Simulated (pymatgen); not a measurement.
# Cr₂O₅ in two crystal structures

Cr₂O₅ is shown here in two structures: orthorhombic Pmmn with a = 3.637 Å, b = 11.037 Å and c = 4.791 Å, and orthorhombic Cmcm with a = 3.614 Å, b = 11.722 Å and c = 11.094 Å; both cells were computed by DFT. Both patterns are computed, not measured: kinematic X-ray intensities for Cu Kα radiation (1.5418 Å) from 5° to 55°, with the atoms at rest and neutral spherical atoms. Lines under 2 % of the strongest are left out.

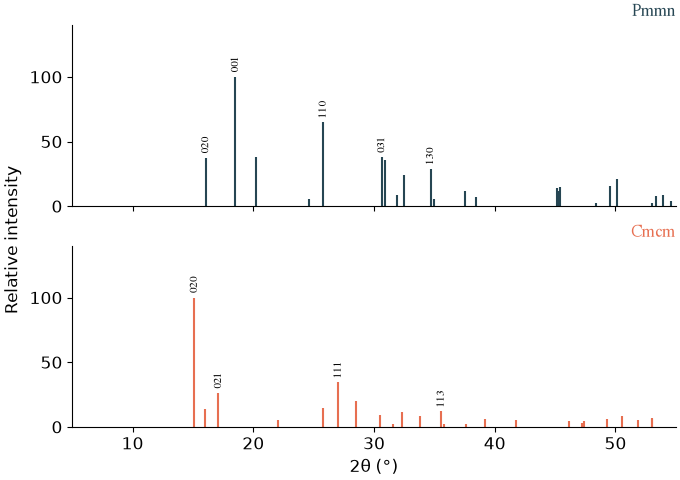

A line at 18.52° (100 %) points to Pmmn: Cmcm has none within 0.6° of it. A line at 15.12° (100 %) points to Cmcm: Pmmn has none within 0.6° of it. The Pmmn form takes 13.7 Å³ an atom, the Cmcm form 16.8 Å³. The simulation doesn't tell which of the two is stable.

Measured cost of the runs behind these results (pymatgen, X-ray powder pattern, Cr2O5): 2 runs, 1.3 s each, on 1 thread of Arm Neoverse V2, shared host.
